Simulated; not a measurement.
# SrTiO3: single point, relaxing the atoms and dielectric response

Aim: for SrTiO3, 7 runs in a chain (single point, relaxing the atoms and dielectric response).

Method: DFT PBE, scalar-relativistic, plane waves, PAW, and further levels as typed in the inputs.

### 1 Starting point

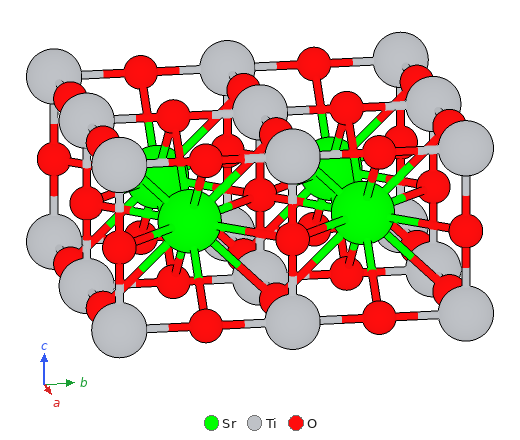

The starting structure, seen slightly off an axis (strontium green, titanium light grey, oxygen red). 2×2×1 cells are drawn. Atoms on the faces are drawn again on the opposite ones.

Coordinates:

```cif
data_structure
_symmetry_space_group_name_H-M 'P4/mmm'
_symmetry_Int_Tables_number 123
_cell_length_a 3.9870
_cell_length_b 3.9870
_cell_length_c 3.8640
_cell_angle_alpha 90.000
_cell_angle_beta 90.000
_cell_angle_gamma 90.000
_cell_volume 61.42
loop_
_atom_site_label
_atom_site_type_symbol
_atom_site_symmetry_multiplicity
_atom_site_Wyckoff_symbol
_atom_site_fract_x
_atom_site_fract_y
_atom_site_fract_z
_atom_site_occupancy
Sr1 Sr 1 d 0.50000 0.50000 0.50000 1
Ti1 Ti 1 a 0.00000 0.00000 0.00000 1
O1 O 2 f 0.50000 0.00000 0.00000 1
O2 O 1 b 0.00000 0.00000 0.50000 1
```

The structure rests on an entry of the Crystallography Open Database; cell or positions may have been set otherwise for this series.

### 2 Single point: SrTiO3, no spin

input.yaml reads:

```yaml
crystal:
  lattice:
    - [3.987, 0.0, 0.0]
    - [0.0, 3.987, 0.0]
    - [0.0, 0.0, 3.864]
  atoms:
    - { symbol: Sr, position: [0.5, 0.5, 0.5] }
    - { symbol: Ti, position: [0.0, 0.0, 0.0] }
    - { symbol: O, position: [0.5, 0.0, 0.0] }
    - { symbol: O, position: [0.0, 0.5, 0.0] }
    - { symbol: O, position: [0.0, 0.0, 0.5] }
scf:
  occupations: { method: fixed }
output:
  forces: true
  stress: true
  eigenvalues: true
  optics:
    e_range: [0, 9]
    de: 0.04
    sigma: 0.1
    bands: { spectra_wanted_up_to: 9 }
    nscf_kmesh: { grid: [14, 14, 14] }
  write_density: true
  write_potential: true
  elf: true
  volumetric_format: npy
kpoints:
  mp_grid: { grid: [8, 8, 8] }
  band_path:
    path:
      - [[0.0, 0.0, 0.0], [0.0, 0.5, 0.0], [0.5, 0.5, 0.0], [0.0, 0.0, 0.0], [0.0, 0.0, 0.5], [0.0, 0.5, 0.5], [0.5, 0.5, 0.5], [0.0, 0.0, 0.5]]
      - [[0.0, 0.5, 0.0], [0.0, 0.5, 0.5]]
      - [[0.5, 0.5, 0.0], [0.5, 0.5, 0.5]]
    npoints: 10
```

Command:

```console
> dft run input.yaml --threads 4 --pin off --max-ram 12288MiB --backend cpu --events-out ev --progress --plain --runs-dir out
```

Log, cut to the lines that bear on the results:

```text
Warning: RAYON_NUM_THREADS=4 ignored (pool sized by the plan → 4); use --threads N
[...]
Pseudopotentials: kind: paw
Pseudopotential: Sr, paw, valence charge 10, recommended cutoff 420 eV (normal), Sr.paw
Pseudopotential: Ti, paw, valence charge 12, recommended cutoff 420 eV (normal), Ti.paw
Pseudopotential: O, paw, valence charge 6, recommended cutoff 420 eV (normal), O.paw
Functional definition: PBE
[...]
Crystal: 5 atoms, lattice volume = 61.423 Å³
Basis set: ecut = 420 eV, 1221 PW (Γ), exchange–correlation on 54×54×54 points (8 copies of the dense FFT grid, shifted against one another)
Bands: 25, of which v1, the nominal top of the filled ones, is band 20 counted from 1 (19 counted from 0)
Symmetry: 16 space group operations
[...]
NSCF: frozen V_eff on 93 k-points
NSCF: frozen V_eff on 288 k-points
[...]
SCF converged after 11 iterations
Free energy (F): -7754.458833 eV
[...]
E sigma→0 (E₀):  -7754.458833 eV
Fermi energy:    9.580410 eV
[...]
--- Forces (eV/Å), atoms counted from 1 ---
  atom   1  Sr     0.00000000     0.00000000     0.00000000
  atom   2  Ti    -0.00000000    -0.00000000     0.00000000
  atom   3  O      0.00000000     0.00000000     0.00000000
  atom   4  O      0.00000000     0.00000000     0.00000000
  atom   5  O     -0.00000000    -0.00000000     0.00000000
[...]
--- Stress (GPa, compression-positive) ---
       -3.206322       0.000000       0.000000
        0.000000      -3.206322       0.000000
        0.000000       0.000000       3.687976
  P = ⅓ Tr σ = -0.9082 GPa (-9.082 kbar)
--- Band table (eV; the first three rows and the last of 75) ---
[... band rows left out ...]
[...]
```

It took 72 s on 4 threads of Arm Neoverse V1, shared host; peak memory 2.4 GiB.

bands.tsv at the labelled points (eV, zero at the valence-band top; the bands nearest the gap):

```tsv
point	band 17	band 18	band 19	band 20	band 21	band 22	band 23	band 24
Γ	-1.06	-0.39	-0.39	-0.36	1.78	1.83	1.83	4.00
X	-2.15	-1.89	-0.73	-0.72	1.97	3.54	3.55	4.17
M	-1.73	-1.67	-1.67	-0.16	3.55	3.55	3.97	5.26
Γ	-1.06	-0.39	-0.39	-0.36	1.78	1.83	1.83	4.00
Z	-2.37	-1.90	-0.76	-0.76	1.96	3.83	3.83	4.00
R	-1.75	-1.49	-1.49	-0.08	3.55	3.83	4.16	4.93
A	-3.48	-0.06	0.00	0.00	4.18	4.35	4.35	6.74
Z	-2.37	-1.90	-0.76	-0.76	1.96	3.83	3.83	4.00
X	-2.15	-1.89	-0.73	-0.72	1.97	3.54	3.55	4.17
R	-1.75	-1.49	-1.49	-0.08	3.55	3.83	4.16	4.93
M	-1.73	-1.67	-1.67	-0.16	3.55	3.55	3.97	5.26
A	-3.48	-0.06	0.00	0.00	4.18	4.35	4.35	6.74
```

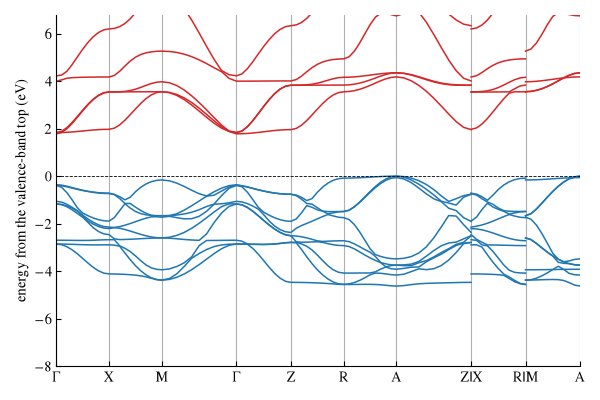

Bands along the path; filled bands blue, empty bands red. Deeper bands lie below the window drawn.

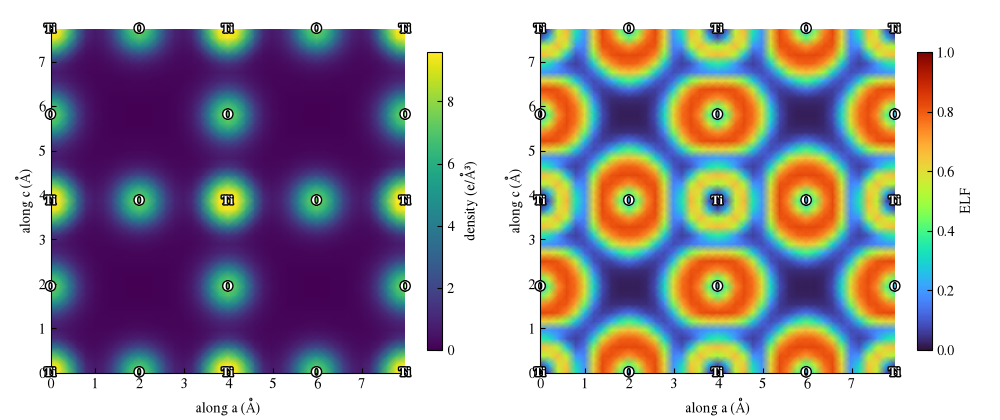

Density (left) and ELF (right) in a lattice plane of the grid's cell (edges 3.99 and 3.86 Å, at 0.000 of the third edge), which holds Ti and O. Only atoms in the plane are labelled. Both are smooth fields of the valence electrons: close to the nuclei they are not physical.

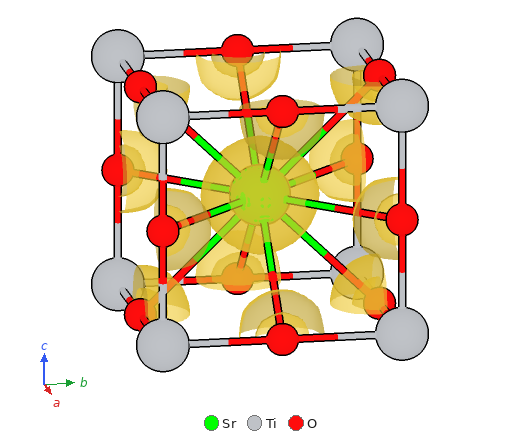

Surface of ELF = 0.77, drawn in one cell.

The highest ELF values outside the cores: 0.83 in the shell around O, 0.6 Å from O.

### 3 Relaxing the atoms

Against the reference cell of the series, 1 atom is moved.

input.yaml reads:

```yaml
crystal:
  lattice:
    - [3.987, 0.0, 0.0]
    - [0.0, 3.987, 0.0]
    - [0.0, 0.0, 3.864]
  atoms:
    - { symbol: Sr, position: [0.5, 0.5, 0.5] }
    - { symbol: Ti, position: [0.010032606, 0.010032606, 0.0] }
    - { symbol: O, position: [0.5, 0.0, 0.0] }
    - { symbol: O, position: [0.0, 0.5, 0.0] }
    - { symbol: O, position: [0.0, 0.0, 0.5] }
scf:
  occupations: { method: fixed }
output:
  forces: true
  stress: true
  eigenvalues: true
kpoints:
  mp_grid: { grid: [8, 8, 8] }
relax:
  f_tol: 0.003
  max_steps: 60
```

Command:

```console
> dft run input.yaml --threads 4 --pin off --max-ram 12288MiB --backend cpu --events-out ev --progress --plain --runs-dir out
```

Log, cut to the lines that bear on the results:

```text
Warning: output.stress: scf.convergence.dr2_threshold = 9e-9 eV (the default of a walk held to its f_tol) is looser than the 5e-10 eV advised for a printed stress (1e-10 eV for each atom of the cell: 5). What an SCF threshold leaves in a stress goes as its square root, and in the free [...]
Warning: RAYON_NUM_THREADS=4 ignored (pool sized by the plan → 4); use --threads N
[...]
Pseudopotentials: kind: paw
Pseudopotential: Sr, paw, valence charge 10, recommended cutoff 420 eV (normal), Sr.paw
Pseudopotential: Ti, paw, valence charge 12, recommended cutoff 420 eV (normal), Ti.paw
[...]
  P = ⅓ Tr σ = 0.9235 GPa (9.235 kbar)
--- Band table (eV; the first three rows and the last of 105) ---
[... band rows left out ...]
[...]
--- Relaxed structure (9 steps of the walk, 8 accepted, 0 SCFs on fresh bases) ---
  F+E_penalty+E_count = -7754.48582148 eV   max|allowed force component| = 1.015e-3 eV/Å
  atoms:
    - { symbol: Sr, position: [0.5176795083686139, 0.5176795083686139, 0.5] }
    - { symbol: Ti, position: [0.021435887191145638, 0.021435887191145638, 0.0] }
    - { symbol: O, position: [0.4898691229098737, -0.005728334220627536, 0.0] }
    - { symbol: O, position: [-0.005728334220627536, 0.4898691229098737, 0.0] }
    - { symbol: O, position: [-0.013223578249005677, -0.013223578249005677, 0.5] }
```

Run time: 45 s. Hardware: 4 threads of Arm Neoverse V1, shared host; peak memory 0.51 GiB.

Step by step:

```csv
step,energy from step 1 (eV/cell),largest force component (eV/Å)
1,0.0000,0.1376
2,-0.0013,0.1972
3,-0.0045,0.1238
4,-0.0054,0.1299
5,-0.0249,0.0531
6,-0.0043,0.4779
7,-0.0258,0.0144
8,-0.0259,0.0070
9,-0.0259,0.0010
```

Step 1 is the start. Step 6 was tried and not accepted.

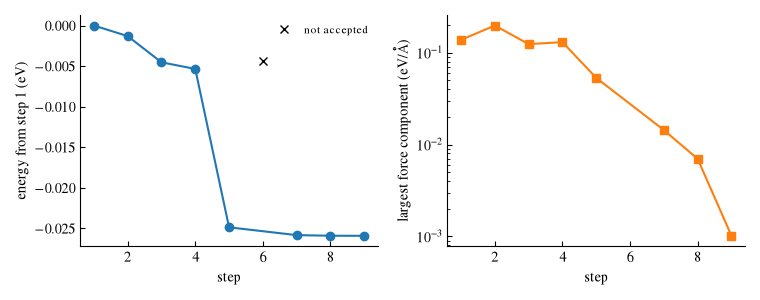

Energy and largest force along the relaxation.

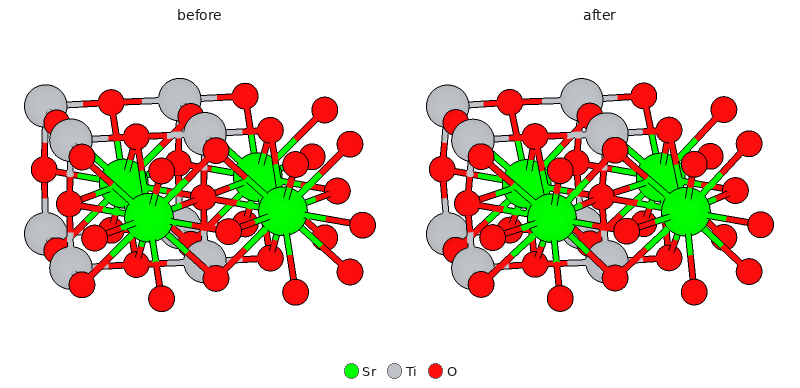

The structure before (left) and after (right) the relaxation, drawn at the same scale. The change is too small to see at this scale.

### 4 Single point

It takes the final geometry of step 3.

input.yaml reads:

```yaml
crystal:
  lattice:
    - [3.987, 0.0, 0.0]
    - [0.0, 3.987, 0.0]
    - [0.0, 0.0, 3.864]
  atoms:
    - { symbol: Sr, position: [0.5176795084, 0.5176795084, 0.5] }
    - { symbol: Ti, position: [0.0214358872, 0.0214358872, 0.0] }
    - { symbol: O, position: [0.4898691229, -0.0057283342, 0.0] }
    - { symbol: O, position: [-0.0057283342, 0.4898691229, 0.0] }
    - { symbol: O, position: [-0.0132235782, -0.0132235782, 0.5] }
scf:
  occupations: { method: fixed }
output:
  forces: true
  stress: true
  eigenvalues: true
  optics:
    e_range: [0, 9]
    de: 0.04
    sigma: 0.1
    bands: { spectra_wanted_up_to: 9 }
    nscf_kmesh: { grid: [14, 14, 14] }
kpoints:
  mp_grid: { grid: [8, 8, 8] }
  band_path:
    path:
      - [[0.0, 0.0, 0.0], [0.5, 0.5, 0.0]]
      - [[0.5, -0.5, 0.0], [0.0, 0.0, 0.0], [0.0, 0.0, 0.5], [0.5, -0.5, 0.5]]
      - [[0.5, 0.5, 0.5], [0.5, 0.5, 0.0]]
      - [[0.0, 0.0, 0.0], [0.5, 0.0, 0.0], [0.5, 0.0, 0.5], [0.0, 0.0, 0.5], [0.5, 0.5, 0.5]]
    npoints: 10
```

Command:

```console
> dft run input.yaml --threads 4 --pin off --max-ram 12288MiB --backend cpu --events-out ev --progress --plain --runs-dir out
```

Log:

```text
Warning: RAYON_NUM_THREADS=4 ignored (pool sized by the plan → 4); use --threads N
Engine: dft, aarch64-unknown-linux-gnu
Pseudopotentials: kind: paw
Pseudopotential: Sr, paw, valence charge 10, recommended cutoff 420 eV (normal), Sr.paw
Pseudopotential: Ti, paw, valence charge 12, recommended cutoff 420 eV (normal), Ti.paw
Pseudopotential: O, paw, valence charge 6, recommended cutoff 420 eV (normal), O.paw
Functional definition: PBE
  parameter kappa = 0.804
  parameter beta = 0.06672455060314922
  exchange = pbe_x(kappa = kappa, mu = beta*pi^2/3)
  correlation = pbe_c(beta = beta)
Crystal: 5 atoms, lattice volume = 61.423 Å³
Basis set: ecut = 420 eV, 1221 PW (Γ), exchange–correlation on 54×54×54 points (8 copies of the dense FFT grid, shifted against one another)
Bands: 25, of which v1, the nominal top of the filled ones, is band 20 counted from 1 (19 counted from 0)
Symmetry: 4 space group operations
Space group: Amm2 (ITA 38), of the structure as read, at distance tolerance 3.9e-5 Å
k-points: 105 of 512 (time reversal used)
Non-local potential: Sr, projectors of the file, l = 0: 3, l = 1: 2, l = 2: 2
Non-local potential: Ti, projectors of the file, l = 0: 3, l = 1: 2, l = 2: 3, l = 3: 1
Non-local potential: O, projectors of the file, l = 0: 2, l = 1: 2, l = 2: 1
PAW form: soft (Blöchl's): semilocal exchange-correlation on the pseudo side does not see the compensation charge
PAW one-centre angular grid: Sr, 110 points (default); XC on 64 Gauss nodes
PAW one-centre angular grid: Ti, 590 points (default); XC on 64 Gauss nodes
PAW one-centre angular grid: O, 110 points (default); XC on 64 Gauss nodes
Initial density: superposition of atomic densities (neutral atoms: chi_scale 0, normalization atom), corrected by the library's trained network
Initial wavefunctions: pseudopotential atomic-orbital guess
Functional: x = pbe(κ = 0.804, μ = 0.2195149727645171), c = pbe(β = 0.06672455060314922)
SCF iter   1: F=—  HF=-7754.483202 eV  |F-HF|=—  |Δ(HF+E_count)|=         —  Δρ=1.91e-3  dr2=1.61e-3  ethr=1.77e-3  ⟨swp⟩=4.8  Hψ=11224  notcnv=0  defer=236
preconditioner: auto → Resta (q_TF=auto, 2.540 Å⁻¹)  ε∞=5.5  [insulator: Δε(μ)=2.143 eV  Ē_g=12.219 eV  n_scr=18 (ndim 8)  ℏωp=26.0 eV  f_vac=0.000  ε∞_Penn≈5.5]
SCF iter   2: F=—  HF=-7754.485596 eV  |F-HF|=—  |Δ(HF+E_count)|=   2.39e-3  Δρ=1.11e-3  dr2=4.76e-4  ethr=4.02e-6  ⟨swp⟩=3.8  Hψ=6751  notcnv=0  defer=315
SCF iter   3: F=—  HF=-7754.485615 eV  |F-HF|=—  |Δ(HF+E_count)|=   1.86e-5  Δρ=5.37e-4  dr2=3.93e-5  ethr=1.19e-6  ⟨swp⟩=2.0  Hψ=3674  notcnv=0  defer=315
SCF iter   4: F=—  HF=-7754.485815 eV  |F-HF|=—  |Δ(HF+E_count)|=   2.00e-4  Δρ=1.27e-4  dr2=3.45e-6  ethr=9.83e-8  ⟨swp⟩=2.0  Hψ=4135  notcnv=0  defer=233
SCF iter   5: F=—  HF=-7754.485821 eV  |F-HF|=—  |Δ(HF+E_count)|=   6.18e-6  Δρ=2.60e-5  dr2=3.28e-7  ethr=8.63e-9  ⟨swp⟩=2.5  Hψ=4017  notcnv=0  defer=123
SCF iter   6: F=—  HF=-7754.485821 eV  |F-HF|=—  |Δ(HF+E_count)|=   1.91e-7  Δρ=8.00e-6  dr2=4.03e-8  ethr=8.20e-10  ⟨swp⟩=2.9  Hψ=4611  notcnv=0  defer=123
SCF iter   7: F=—  HF=-7754.485821 eV  |F-HF|=—  |Δ(HF+E_count)|=   7.34e-9  Δρ=6.13e-6  dr2=1.82e-8  ethr=1.01e-10  ⟨swp⟩=2.0  Hψ=4025  notcnv=0  defer=124
SCF iter   8: F=—  HF=-7754.485821 eV  |F-HF|=—  |Δ(HF+E_count)|=   2.86e-9  Δρ=1.35e-6  dr2=1.05e-9  ethr=4.56e-11  ⟨swp⟩=2.0  Hψ=3899  notcnv=0  defer=124
SCF iter   9: F=—  HF=-7754.485821 eV  |F-HF|=—  |Δ(HF+E_count)|=  4.87e-10  Δρ=2.76e-7  dr2=6.06e-11  ethr=2.62e-12  ⟨swp⟩=2.5  Hψ=4215  notcnv=0  defer=124
SCF iter  10: F=-7754.485821 eV  HF=-7754.485821 eV  |F-HF|=9.09e-13  |Δ(HF+E_count)|=  2.55e-11  Δρ=6.82e-8  dr2=3.95e-12  ethr=1.00e-12  ⟨swp⟩=13.5  Hψ=16959  notcnv=0
SCF 1 converged in 10 iterations: F = -7754.485821 eV  dr2 = 3.95e-12
NSCF: frozen V_eff on 94 k-points
NSCF: frozen V_eff on 456 k-points
Optics k sum: 0 of 456 k-points
[...]
output.optics: what the bands over the 35 summed would add to eps1, eps2 and the energy-loss function is held between a lower and an upper bound (10 Lanczos steps). eps1, eps2 and their loss function (loss_summed_bands) are given on every row as the summed bands alone make them. Along an axis, on a row where the two bounds hold the loss function to about 1 % of the greater of itself and 0.5 % of |1/eps|, its cell (loss_completed) is given, with the completed eps1 and eps2 that it is formed of (a cell that is left empty reads nan in the table and null in the record). The two bounds hold it so along every axis on all 226 rows up to 9.000 eV. The run works to bound the rows up to 9.000 eV and no higher ones: a peak of the loss function over that energy may be left empty with no warning. To have the run work for it, set output.optics.bands.spectra_wanted_up_to to a higher energy. perfect_screening_sum, loss_f_sum_n_eff and, beside carriers, perfect_screening_limit are those of loss_summed_bands: over the bounded function the two sums would run over rows that are not all bounded, and lack what the bands left out lay past the top of the energy grid. Bounded is said of the bands left out alone, which are those that the basis at basis.ecutwfc holds: it says nothing of that cutoff, of the k-point mesh, of what the sum inside its cells errs by (eps2_relative_error), of the factors of all_electron_strengths, nor of how far the SCF is converged. The bands left out are taken at the k-points, and what their mean over the points' cells stands off that by is in neither bound: the run's estimate of it, which the test of a row counts in, is 0.04 % of |eps| at the most among the values given; where the mean stood off by over 0.5 % the points' spread read 0.1 to 3 times that
SCF converged after 10 iterations
Free energy (F): -7754.485821 eV
Harris-Foulkes:  -7754.485821 eV  (|F-HF|=9.09e-13)
Internal energy: -7754.485821 eV  (E = F + TS)
E sigma→0 (E₀):  -7754.485821 eV
Fermi energy:    9.562288 eV
--- Per-component energies (eV) ---
  E_band       = -221.365546
  E_kinetic    = 1046.420734
  E_local      = -2437.104882  (includes V_loc(G=0)·N_el)
  E_nonlocal   = 348.220083
  E_hartree    = 853.519467
  E_xc         = -495.988526
  E_vxc        = -571.574681  (∫ρ·V_xc dr)
  E_paw        = -4213.702136  (= ΣΔE_a)
  E_vpaw       = -314.373133  (= ΣTr[D̂ρ^β])
  E_aug_tail   = 0.007372  (compensation charges beyond the density's cutoff)
  E_ewald      = -2855.857933
  E_smearing   = -0.000000  (= −TS)
  E_closure    = -0.000000  (closes the sum)
  Σ components = -7754.485821   (vs F -7754.485821, Δ=0.00e0)
--- Forces (eV/Å), atoms counted from 1 ---
  atom   1  Sr     0.00015433     0.00015433     0.00000000
  atom   2  Ti     0.00007978     0.00007978     0.00000000
  atom   3  O      0.00099847    -0.00082794     0.00000000
  atom   4  O     -0.00082794     0.00099847     0.00000000
  atom   5  O     -0.00040648    -0.00040648     0.00000000
  max |Σ_I F_I| component: 1.85e-6 eV/Å
--- Stress (GPa, compression-positive) ---
       -0.285115       0.604748       0.000000
        0.604748      -0.285115       0.000000
        0.000000       0.000000       3.340877
  P = ⅓ Tr σ = 0.9235 GPa (9.235 kbar)
--- Band table (eV; the first three rows and the last of 105) ---
  k-point 0: bands = ["-46.7737", "-23.2448", "-23.0544", "-23.0493", "-23.0317", "-7.7598", "-6.8080", "-6.7779", "-5.2254", "-5.2220", "-5.2127", "6.7316", "6.7577", "6.8618", "8.1359", "8.2850", "8.3684", "8.8385", "8.9055", "8.9826", "11.7271", "11.9450", "12.0229", "14.0081", "14.1366"]
  k-point 1: bands = ["-46.7735", "-23.2482", "-23.0539", "-23.0494", "-23.0354", "-7.7486", "-6.8295", "-6.7696", "-5.2174", "-5.2167", "-5.1128", "6.6256", "6.7257", "6.7554", "7.9416", "8.0738", "8.2832", "8.4531", "8.8684", "9.0094", "11.9101", "12.0449", "12.1112", "14.0084", "14.5650"]
  k-point 2: bands = ["-46.7729", "-23.2586", "-23.0527", "-23.0503", "-23.0415", "-7.7821", "-6.7785", "-6.7496", "-5.2061", "-5.1939", "-4.9078", "6.0617", "6.7202", "6.7579", "7.4852", "7.6760", "7.9840", "8.0549", "8.7056", "8.7285", "11.9777", "12.5410", "12.7146", "14.0044", "15.2266"]
  k-point 104: bands = ["-46.7703", "-23.1907", "-23.1049", "-23.1028", "-23.0975", "-6.5566", "-6.5522", "-6.5056", "-5.4530", "-5.4501", "-5.3719", "5.0276", "5.5649", "5.7061", "5.8480", "5.9291", "6.0455", "9.4008", "9.5134", "9.5623", "13.8883", "13.9005", "14.0655", "16.3087", "16.3828"]
```

Run time: 2.2 min. Hardware: 4 threads of Arm Neoverse V1, shared host; peak memory 3.9 GiB.

From bands.tsv, the levels nearest the gap at the path's corners, in eV from the valence-band top:

```
point  band 17  band 18  band 19  band 20  band 21  band 22  band 23  band 24
    Γ    -1.19    -0.72    -0.66    -0.58     2.17     2.38     2.46     4.45
    Y    -1.62    -1.59    -1.55    -0.24     3.77     3.86     4.12     5.49
   Σ0    -1.62    -1.59    -1.55    -0.24     3.77     3.86     4.12     5.49
    Γ    -1.19    -0.72    -0.66    -0.58     2.17     2.38     2.46     4.45
    Z    -2.14    -1.99    -1.09    -1.00     2.51     3.80     4.03     4.40
   A0    -3.52    -0.16    -0.05     0.00     4.33     4.34     4.50     6.75
    T    -3.52    -0.16    -0.05     0.00     4.33     4.34     4.50     6.75
    Y    -1.62    -1.59    -1.55    -0.24     3.77     3.86     4.12     5.49
    Γ    -1.19    -0.72    -0.66    -0.58     2.17     2.38     2.46     4.45
    S    -2.19    -1.92    -0.95    -0.79     2.43     3.79     3.80     4.52
    R    -1.70    -1.54    -1.53    -0.09     3.80     3.93     4.27     5.04
    Z    -2.14    -1.99    -1.09    -1.00     2.51     3.80     4.03     4.40
    T    -3.52    -0.16    -0.05     0.00     4.33     4.34     4.50     6.75
```

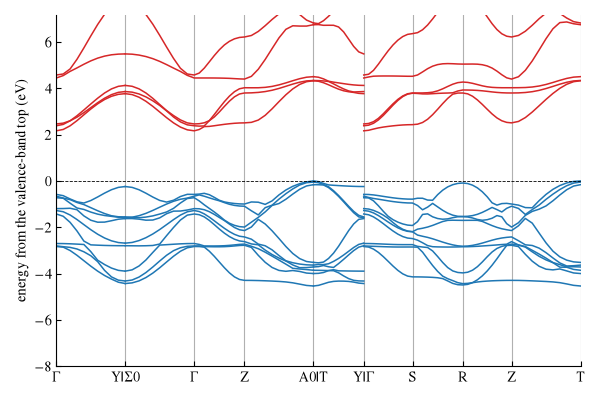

Bands along the path; filled bands blue, empty bands red. Deeper bands lie below the window drawn.

[end of part 1 of 2]
